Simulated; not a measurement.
# Magnetic order in a calculation of LaMnSbO

LaMnSbO in the tetragonal space group P4/nmm. Collinear spins, LDA. Red arrows stand for moments up, blue ones for moments down; the arrows' direction in space is only a way to draw them. Other atoms are drawn small. Thin lines mark a cell that repeats in the calculation.

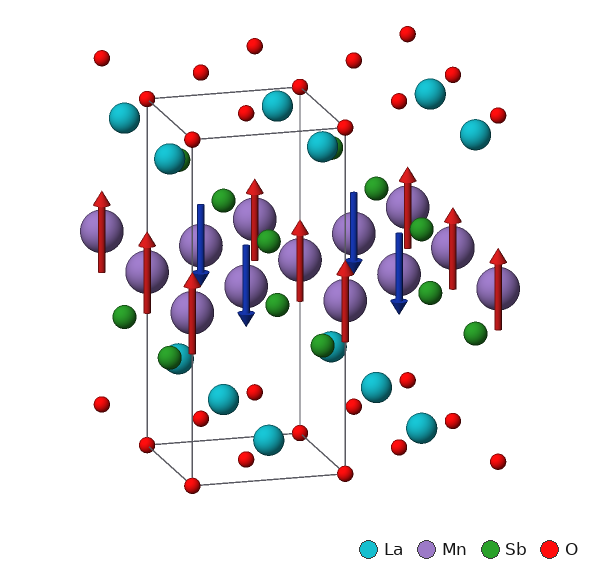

The Mn atoms carry 3.83 μB each, as the program attributes them to the atoms. Counted once each, as many moments point up as down, so the order is antiferromagnetic; the picture shows some atoms more than once. Seen from any one Mn atom, all four Mn at 3.05 Å are antiparallel; all four Mn at 4.32 Å are parallel; all four Mn at 6.11 Å are parallel. Without a Hubbard U, LDA tends to make the moments of such a compound too small and may leave it a metal where the real one insulates. One run doesn't tell whether another order has a lower energy.

The run (SCF, LDA, spin-polarised, LaMnSbO, 8 atoms, k-mesh 10×10×4, cutoff 420 eV) took 86 s on 4 threads of Arm Neoverse V1, shared host.
